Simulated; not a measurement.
# Band structure of GaSe

A single layer of GaSe with a hexagonal cell, 4.8 Å from its lowest to its highest nuclei; a = 3.815 Å in the plane. The plot shows bands calculated with the PBE functional (a plane-wave cutoff of 420 eV and 8 × 8 × 1 k-points). Zero is the top of the valence band.

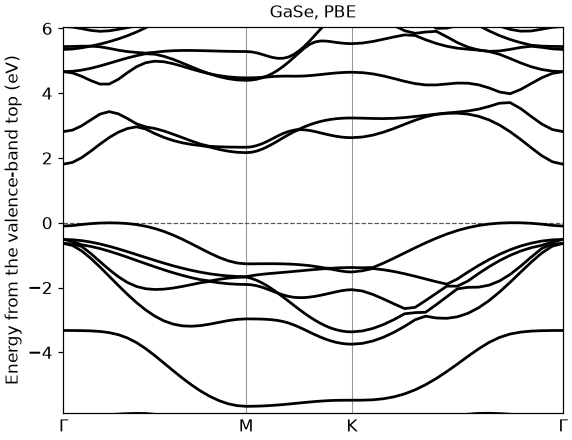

On the lines shown, the highest filled state is between Γ and K (about 25 % of the way from Γ), the lowest empty one at Γ. That makes an indirect gap of 1.81 eV. Vertical transitions start at 1.91 eV, at Γ. Another maximum, between Γ and M (about 25 % of the way from Γ), lies only 3 meV lower. The uppermost set of filled bands, six in number, spans 5.7 eV on these lines. PBE as a rule gives too small a gap, so the measured one is probably larger. The run leaves out spin–orbit coupling, which splits some of these bands by up to a few tenths of an eV.

Run time: 2.2 s on 4 threads of AMD EPYC 9R45 (Zen 5), shared host (SCF and bands, PBE, GaSe, 4 atoms, k-mesh 8×8×1, cutoff 420 eV).
